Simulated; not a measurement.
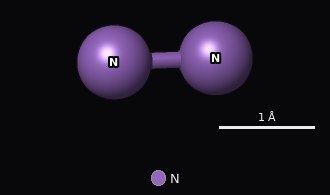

The starting structure (ball-and-stick view, seen at a tilt). Bond lengths as drawn: N–N 1.09 Å.

Run report: N2, geometry relaxation

System: N2.
Method: RKS PBE0-D4/def2-TZVP.

Output
```
Functional definition: PBE0
  name "PBE0"
  cite "Adamo & Barone, J. Chem. Phys. 110, 6158 (1999) doi:10.1063/1.478522"
  cite "Perdew, Burke & Ernzerhof, Phys. Rev. Lett. 77, 3865 (1996) doi:10.1103/PhysRevLett.77.3865"
  parent pbe
  parameter a = 0.25
  parameter kappa = 0.804
  parameter beta = 0.06672455060314922
  exchange = (1 - a)*pbe_x(kappa = kappa, mu = beta*pi^2/3) + a*exact_x
  correlation = pbe_c(beta = beta)
310 factors; their error is unknown
mean field evaluation 1: about -2977.2095 eV, gradient 2.3e1 eV
mean field evaluation 2: about -2977.7433 eV, gradient 1.5e1 eV
mean field evaluation 4: about -2978.1695 eV, gradient 6.8e-2 eV
mean field evaluation 8: about -2978.1854 eV, gradient 3.4e-3 eV
mean field -2978.18540180 eV, -109.4462948295 hartree, gradient 4.0e-6 eV, S^2 0.000000; 0 other end points of the search recorded, 0 dependent functions left out
the calculation of the forces begins
reference -2978.18541752 eV, -109.4462954072 hartree; 7, 7 occupied and 55, 55 virtual orbitals, 310 factors
relax step   1: F+E_penalty+E_count = -2978.19339105 eV  Δ(F+E_penalty+E_count) = +0.000e0 eV  max|allowed force component| = 2.861e-2 eV/Å  Δτ_max = 0.0000 Å  (22 SCF iters, accepted)
these checks for a lower state are left out or cut short: starts, cluster_reference, orbital_swaps, neighbouring_geometries, increment
310 factors; their error is unknown
mean field evaluation 16: about -2978.1853 eV, gradient 2.5e-1 eV
mean field -2978.18540656 eV, -109.4462950044 hartree, gradient 4.7e-6 eV, S^2 0.000000; 0 other end points of the search recorded, 0 dependent functions left out
the calculation of the forces begins
reference -2978.18542228 eV, -109.4462955822 hartree; 7, 7 occupied and 55, 55 virtual orbitals, 310 factors
relax step   2: F+E_penalty+E_count = -2978.19339581 eV  Δ(F+E_penalty+E_count) = -4.755e-6 eV  max|allowed force component| = 5.322e-3 eV/Å  Δτ_max = 0.0001 Å  (28 SCF iters, accepted)
these checks for a lower state are left out or cut short: starts, cluster_reference, orbital_swaps, neighbouring_geometries, increment
310 factors; their error is unknown
mean field -2978.18540673 eV, -109.4462950107 hartree, gradient 4.7e-6 eV, S^2 0.000000; 0 other end points of the search recorded, 0 dependent functions left out
the calculation of the forces begins
reference -2978.18542245 eV, -109.4462955884 hartree; 7, 7 occupied and 55, 55 virtual orbitals, 310 factors
relax step   3: F+E_penalty+E_count = -2978.19339598 eV  Δ(F+E_penalty+E_count) = -1.705e-7 eV  max|allowed force component| = 3.075e-6 eV/Å  Δτ_max = 0.0000 Å  (28 SCF iters, accepted)
310 factors; their error is unknown
mean field evaluation 32: about -2978.1853 eV, gradient 2.5e-1 eV
```

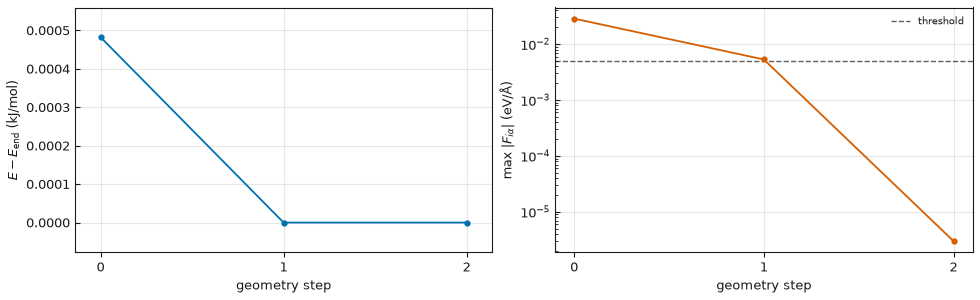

Progress of the relaxation, step by step (the first geometry is step 0 here and step 1 in the log). After 2 geometry steps the energy has fallen by next to nothing (0.0 kJ/mol). Largest force component: 0.029 eV/Å at the start, under 0.0001 eV/Å at the end. The atoms keep their places after the best rigid fit (all moves are under 0.005 Å).

```
mean field -2978.18540673 eV, -109.4462950107 hartree, gradient 4.7e-6 eV, S^2 0.000000; 1 other end points of the search recorded, 0 dependent functions left out
the calculation of the forces begins
reference -2978.18542245 eV, -109.4462955884 hartree; 7, 7 occupied and 55, 55 virtual orbitals, 310 factors
Total energy: -2978.19341170 eV, -109.4465891880 hartree
Atom 0 at     0.675740    -0.005143    -3.213014 Å, force    -0.000003    -0.000000     0.000003 eV/Å
Atom 1 at    -0.111812    -0.101083    -2.466340 Å, force     0.000003     0.000000    -0.000003 eV/Å
Dipole moment:     0.000000    -0.000000    -0.000000 e Å
```

Trajectory as extended XYZ (Å, eV, eV/Å), 3 frames, from step=1 to step=3
```
2
Properties=species:S:1:pos:R:3:forces:R:3 step=1 energy=-2978.19339
N     0.6756   -0.0052   -3.2129    0.0286   0.0035  -0.0271
N    -0.1117   -0.1011   -2.4664   -0.0286  -0.0035   0.0271
2
Properties=species:S:1:pos:R:3:forces:R:3 step=2 energy=-2978.19340
N     0.6758   -0.0051   -3.2130   -0.0053  -0.0006   0.0050
N    -0.1118   -0.1011   -2.4663    0.0053   0.0006  -0.0050
2
Properties=species:S:1:pos:R:3:forces:R:3 step=3 energy=-2978.19340
N     0.6757   -0.0051   -3.2130    0.0000   0.0000   0.0000
N    -0.1118   -0.1011   -2.4663    0.0000   0.0000   0.0000
```

This output came from the following input.

Input file
```yaml
crystal:
  periodic: [false, false, false]
  atoms:
    - {symbol: N, position_ang: [0.675650, -0.005154, -3.212929]}
    - {symbol: N, position_ang: [-0.111722, -0.101072, -2.466425]}
basis:
  gaussian: {orbitals: def2-TZVP}
hamiltonian: {xc: pbe0, dispersion: d4}
relax: {f_tol: 0.005, max_steps: 200}
```

Launched with:
```bash
dft run in.yaml --threads 4 --pin off --events-out ev --progress --plain --max-ram 9574MiB
```

Key numbers

- outcome: converged
- total energy: −2978.1934 eV
- mean-field energy: −2978.1854 eV
- dispersion energy: −0.0080 eV
- SCF solution under orbital rotations: stable
- largest force (length of the vector) at the end: under 0.001 eV/Å
- dipole moment: 0.00 D
- hardware: 4 threads of Arm Neoverse V1, 23 GiB of memory available, shared host
- wall time: 0.7 s (CPU time 2.1 s)
- peak memory: 0.43 GiB
